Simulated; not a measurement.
**Single-point calculation of ZnGa2Se4 (charge −0.25)**

System: ZnGa2Se4 (I-4, 7 atoms in the cell, total charge −0.25).
Method: DFT PBE, scalar-relativistic, plane waves, PAW, no spin polarisation.

The structure derives from a Materials Project entry. Figures and captions count atoms from 1; the log counts them from 0 in places.

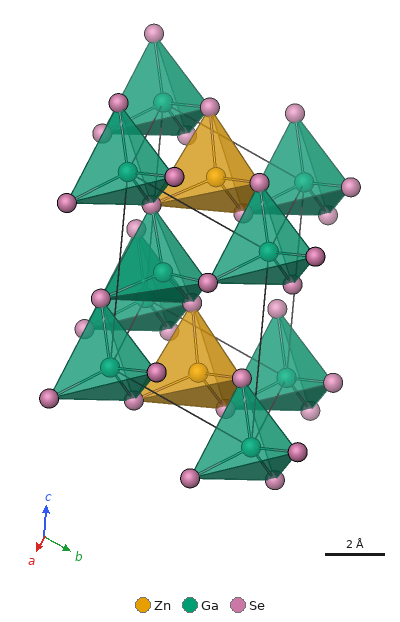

Figure 1. The input geometry (polyhedral view of the cell of the calculation, seen at an oblique angle; polyhedra are completed across the faces of the cell).

Results in brief:

| quantity | value |
| --- | --- |
| outcome | converged |
| space group (tolerance 0.01 Å) | I-4 (82) |
| electrons treated | 102.250 |
| free energy | −32763.6644 eV |
| Fermi energy | 9.025 eV |
| gap on the k-point mesh | none (metallic) |
| pressure | 3.15 GPa |
| largest force (length of the vector) | 0.317 eV/Å |
| hardware | 2 threads of Arm Neoverse N1, 98 GiB of memory available, shared host |
| wall time | 1.7 min (CPU time 3.4 min) |
| peak memory | 0.69 GiB |

The input:
```yaml
crystal:
  lattice:
    - [5.561477521, 0.0, 0.0]
    - [0.0, 5.561477521, 0.0]
    - [-2.7807387605, -2.7807387605, 5.4766106564]
  atoms:
    - { symbol: Zn, position: [0.5, 0.5, 0.0] }
    - { symbol: Ga, position: [0.75, 0.25, 0.5] }
    - { symbol: Ga, position: [0.0, 0.0, 0.0] }
    - { symbol: Se, position: [0.12505718, 0.63212462, 0.73563009] }
    - { symbol: Se, position: [0.89649453, 0.87494282, 0.26436991] }
    - { symbol: Se, position: [0.61057291, 0.10350547, 0.73563009] }
    - { symbol: Se, position: [0.36787538, 0.38942709, 0.26436991] }
total_charge: -0.25
basis:
  ecutwfc: 500
  fft_grid_basis: typed
kpoints:
  mp_grid: { grid: [6, 6, 6] }
hamiltonian:
  xc: pbe
  pseudopotentials: { kind: paw }
scf:
  occupations: { method: gaussian, width: 0.05 }
output:
  forces: true
  stress: true
  eigenvalues: true
  bader: true
  write_density: true
  volumetric_format: npy
```

Launch command:
```bash
dft run input.yaml --threads 2 --pin off --max-ram 4096MiB --backend cpu --events-out ev --progress --plain --runs-dir out
```

The program's output:
```
Engine: dft, aarch64-unknown-linux-gnu
Pseudopotentials: kind: paw
Pseudopotential: Zn, paw, valence charge 12, recommended cutoff 420 eV (normal), Zn.paw
Pseudopotential: Ga, paw, valence charge 13, recommended cutoff 420 eV (normal), Ga.paw
Pseudopotential: Se, paw, valence charge 16, recommended cutoff 420 eV (normal), Se.paw
Functional definition: PBE
  parameter kappa = 0.804
  parameter beta = 0.06672455060314922
  exchange = pbe_x(kappa = kappa, mu = beta*pi^2/3)
  correlation = pbe_c(beta = beta)
Crystal: 7 atoms, lattice volume = 169.392 Å³
Basis set: ecut = 500 eV, 4283 PW (Γ), exchange–correlation on 90×90×100 points (8 copies of the dense FFT grid, shifted against one another)
Bands: 62, of which v1, the nominal top of the filled ones, is band 51 counted from 1 (50 counted from 0)
Symmetry: 4 space group operations
Space group: I-4 (ITA 82), of the structure as read, at distance tolerance 5.5e-5 Å
k-points: 36 of 216 (time reversal used)
Non-local potential: Zn, projectors of the file, l = 0: 2, l = 1: 2, l = 2: 3, l = 3: 1
Non-local potential: Ga, projectors of the file, l = 0: 2, l = 1: 2, l = 2: 3, l = 3: 1
Non-local potential: Se, projectors of the file, l = 0: 2, l = 1: 2, l = 2: 3, l = 3: 1
PAW form: soft (Blöchl's): semilocal exchange-correlation on the pseudo side does not see the compensation charge
PAW one-centre angular grid: Zn, 590 points (default); XC on 64 Gauss nodes
PAW one-centre angular grid: Ga, 590 points (default); XC on 64 Gauss nodes
PAW one-centre angular grid: Se, 590 points (default); XC on 64 Gauss nodes
Initial density: superposition of atomic densities (neutral atoms scaled as one to the charged cell's electrons: chi_scale 0, normalization atom), corrected by the library's trained network
Initial wavefunctions: pseudopotential atomic-orbital guess
Functional: x = pbe(κ = 0.804, μ = 0.2195149727645171), c = pbe(β = 0.06672455060314922)
SCF iter   1: F=—  HF=-32763.722617 eV  |F-HF|=—  |Δ(HF+E_count)|=         —  Δρ=1.00e-2  dr2=1.13e-1  ethr=1.77e-3  ⟨swp⟩=6.1  Hψ=8533  notcnv=0  defer=4
preconditioner: auto → LDOS  [metal: Δε(μ)=0.032 eV  Ē_g=13.248 eV  σ=0.050 eV  W_gap=0.32  n_scr=36 (ndim 8)  ℏωp=22.5 eV  f_vac=0.093  D(μ)=2.15/eV (n_scr^D=10)  β→1.0]
SCF iter   2: F=—  HF=-32763.708875 eV  |F-HF|=—  |Δ(HF+E_count)|=   1.37e-2  Δρ=9.35e-3  dr2=8.20e-2  ethr=1.10e-4  ⟨swp⟩=2.8  Hψ=4025  notcnv=0  defer=147
SCF iter   3: F=—  HF=-32763.674890 eV  |F-HF|=—  |Δ(HF+E_count)|=   3.40e-2  Δρ=3.85e-3  dr2=1.46e-2  ethr=8.02e-5  ⟨swp⟩=2.1  Hψ=3921  notcnv=0  defer=147
SCF iter   4: F=—  HF=-32763.664822 eV  |F-HF|=—  |Δ(HF+E_count)|=   1.01e-2  Δρ=4.99e-4  dr2=2.97e-4  ethr=1.43e-5  ⟨swp⟩=2.0  Hψ=3415  notcnv=0  defer=147
SCF iter   5: F=—  HF=-32763.664436 eV  |F-HF|=—  |Δ(HF+E_count)|=   3.86e-4  Δρ=2.11e-4  dr2=5.23e-5  ethr=2.90e-7  ⟨swp⟩=3.0  Hψ=4121  notcnv=0  defer=147
SCF iter   6: F=—  HF=-32763.664401 eV  |F-HF|=—  |Δ(HF+E_count)|=   3.53e-5  Δρ=5.76e-5  dr2=1.12e-5  ethr=5.11e-8  ⟨swp⟩=2.0  Hψ=3215  notcnv=0  defer=147
SCF iter   7: F=—  HF=-32763.664399 eV  |F-HF|=—  |Δ(HF+E_count)|=   1.84e-6  Δρ=2.54e-5  dr2=1.17e-6  ethr=1.09e-8  ⟨swp⟩=2.1  Hψ=3534  notcnv=0  defer=147
SCF iter   8: F=-32763.664400 eV  HF=-32763.664400 eV  |F-HF|=5.63e-8  |Δ(HF+E_count)|=   1.05e-6  Δρ=5.66e-6  dr2=6.41e-8  ethr=9.78e-11  ⟨swp⟩=8.1  Hψ=10739  notcnv=0
SCF 1 converged in 8 iterations: F = -32763.664400 eV  dr2 = 6.41e-8
  greatest PAW one-centre occupation: 1.000 electrons in one spin orbital (limit 2), on the Se atom at site 4 (counted from 0), in its partial waves of l = 2
```

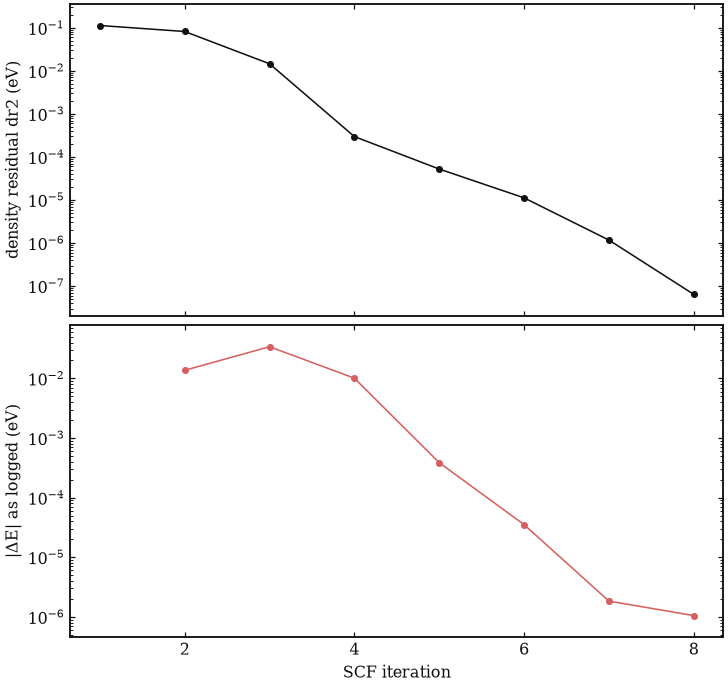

Figure 2. Convergence of the self-consistent field: density residual dr2 and size of the energy change against the SCF iteration. The residual falls at every step.

```
SCF converged after 8 iterations
Free energy (F): -32763.664400 eV
Harris-Foulkes:  -32763.664400 eV  (|F-HF|=5.63e-8)
Internal energy: -32763.661589 eV  (E = F + TS)
E sigma→0 (E₀):  -32763.662995 eV
Entropy (-TS):   -0.002811 eV (-0.402 meV/atom)
Fermi energy:    9.024669 eV
--- Per-component energies (eV) ---
  E_band       = -1708.928343
  E_kinetic    = 840.230242
  E_local      = -16268.586899  (includes V_loc(G=0)·N_el)
  E_nonlocal   = -916.802441
  E_hartree    = 7773.396982
  E_xc         = -694.661439
  E_vxc        = -563.764743  (∫ρ·V_xc dr)
  E_paw        = -13452.634269  (= ΣΔE_a)
  E_vpaw       = -346.808108  (= ΣTr[D̂ρ^β])
  E_aug_tail   = -0.000940  (compensation charges beyond the density's cutoff)
  E_ewald      = -10044.602825
  E_smearing   = -0.002811  (= −TS)
  E_closure    = 0.000000  (closes the sum)
  E_deformation_potential = -3.198072  (in the stress; not in F)
  Σ components = -32763.664400   (vs F -32763.664400, Δ=0.00e0)
--- Forces (eV/Å), atoms counted from 1 ---
  atom   1  Zn    -0.00000000     0.00000000     0.00000000
  atom   2  Ga    -0.00000000    -0.00000000     0.00000000
  atom   3  Ga     0.00000000    -0.00000000    -0.00000000
  atom   4  Se     0.27842048     0.03190410    -0.14861256
  atom   5  Se     0.03190410    -0.27842048     0.14861256
  atom   6  Se    -0.27842048    -0.03190410    -0.14861256
  atom   7  Se    -0.03190410     0.27842048     0.14861256
  max |Σ_I F_I| component: 5.55e-17 eV/Å
--- Stress (GPa, compression-positive) ---
        3.194288       0.000007       0.000000
       -0.000007       3.194288      -0.000000
        0.000000      -0.000000       3.072039
  P = ⅓ Tr σ = 3.1535 GPa (31.535 kbar)
--- Band table (eV; the first three rows and the last of 36) ---
  k-point 0: bands = ["-40.2321", "-40.2320", "-40.2320", "-40.2320", "-40.2317", "-40.2317", "-40.2313", "-40.2313", "-40.1621", "-40.1620", "-40.1619", "-40.1619", "-40.1349", "-40.1348", "-40.1346", "-40.1346", "-40.1190", "-40.1189", "-40.1188", "-40.1188", "-7.9680", "-7.9563", "-7.9563", "-7.8065", "-7.7978", "-7.7978", "-7.7789", "-7.7622", "-7.7266", "-7.7215", "-6.8658", "-5.1850", "-5.1850", "-5.1650", "-0.1428", "0.3792", "0.3996", "0.3996", "0.4365", "0.5827", "1.2582", "3.1109", "3.1659", "3.4420", "3.4420", "3.9275", "4.6885", "4.6885", "6.5522", "6.5990", "6.5990", "8.1282", "9.4294", "9.4977", "11.6496", "11.6496", "11.6853", "12.1308", "12.3482", "12.3482", "14.1927", "14.2069"]
  k-point 1: bands = ["-40.2321", "-40.2320", "-40.2320", "-40.2320", "-40.2317", "-40.2316", "-40.2313", "-40.2313", "-40.1621", "-40.1620", "-40.1619", "-40.1619", "-40.1349", "-40.1347", "-40.1346", "-40.1346", "-40.1191", "-40.1188", "-40.1188", "-40.1188", "-7.9635", "-7.9574", "-7.9574", "-7.8227", "-7.7955", "-7.7955", "-7.7803", "-7.7608", "-7.7268", "-7.7211", "-6.7691", "-5.3146", "-5.1916", "-5.1916", "-0.0840", "0.3681", "0.3915", "0.3915", "0.4301", "0.6642", "1.1741", "3.0418", "3.3652", "3.5526", "3.5526", "4.1743", "4.7793", "4.7793", "5.9391", "6.4062", "6.4062", "8.7096", "9.4387", "9.7002", "10.8312", "10.8585", "10.8585", "11.8033", "12.7070", "12.7070", "13.5248", "15.1066"]
  k-point 2: bands = ["-40.2322", "-40.2321", "-40.2320", "-40.2320", "-40.2317", "-40.2316", "-40.2313", "-40.2313", "-40.1621", "-40.1620", "-40.1619", "-40.1619", "-40.1350", "-40.1347", "-40.1346", "-40.1346", "-40.1192", "-40.1188", "-40.1188", "-40.1188", "-7.9595", "-7.9595", "-7.9518", "-7.8544", "-7.7910", "-7.7910", "-7.7817", "-7.7600", "-7.7264", "-7.7210", "-6.5026", "-5.6817", "-5.2049", "-5.2049", "0.0252", "0.3028", "0.3760", "0.3760", "0.4195", "0.7862", "1.1474", "2.9787", "3.8094", "3.8094", "3.8103", "4.5921", "4.9957", "4.9957", "5.1063", "5.9945", "5.9945", "9.2445", "9.3001", "9.8267", "9.8332", "9.8332", "10.4107", "11.2769", "12.9750", "13.4910", "13.4910", "15.2755"]
  k-point 35: bands = ["-40.2321", "-40.2321", "-40.2320", "-40.2319", "-40.2316", "-40.2316", "-40.2315", "-40.2314", "-40.1620", "-40.1620", "-40.1619", "-40.1619", "-40.1349", "-40.1348", "-40.1347", "-40.1347", "-40.1189", "-40.1189", "-40.1189", "-40.1188", "-7.9932", "-7.9602", "-7.9049", "-7.8834", "-7.8138", "-7.7964", "-7.7738", "-7.7571", "-7.7273", "-7.7189", "-5.8618", "-5.8093", "-5.5056", "-5.3806", "0.1492", "0.2899", "0.3749", "0.4240", "0.4664", "0.6108", "0.8076", "1.6387", "2.9116", "4.0739", "4.5420", "4.8408", "5.2288", "5.5458", "5.7092", "6.0496", "6.1462", "9.0319", "9.2027", "10.0418", "11.5590", "12.0840", "12.2562", "12.3390", "12.6954", "13.1189", "13.3473", "13.5932"]
--- Bader charges: 7 sites ---
  site symbol  charge [e]  shift [e]
     0     Zn      0.6884     0.0001
     1     Ga      0.9437     0.0016
     2     Ga      0.9304     0.0016
     3     Se     -0.7031     0.0008
     4     Se     -0.7031     0.0008
     5     Se     -0.7031     0.0008
     6     Se     -0.7031     0.0008
  estimated error of the sums over rays = 4.0e-4 e
```

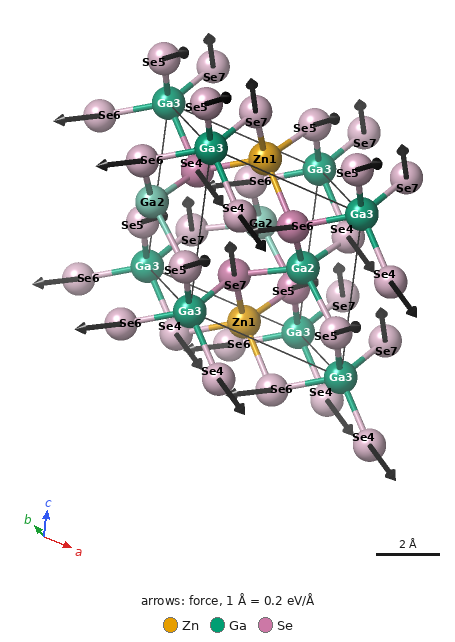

Figure 3. Forces on the atoms as black arrows (ball-and-stick view of the cell of the calculation, seen slightly off an axis; neighbours outside the cell are drawn fainter; atoms are numbered from 1 in the order of the input). The largest act on all 4 Se atoms (0.32 eV/Å). The geometry is not a stationary point of this energy.

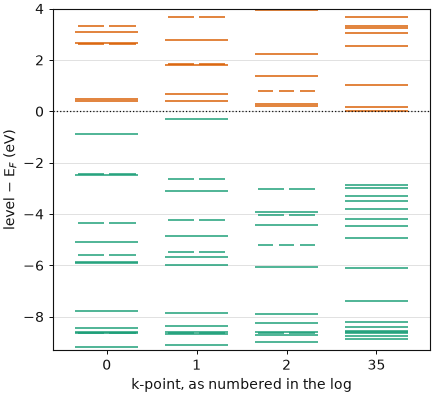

Figure 4. Kohn–Sham levels near the Fermi level (dotted) at the few k-points that the log prints; levels within 0.02 eV of each other stand side by side. The system is metallic on the full mesh.
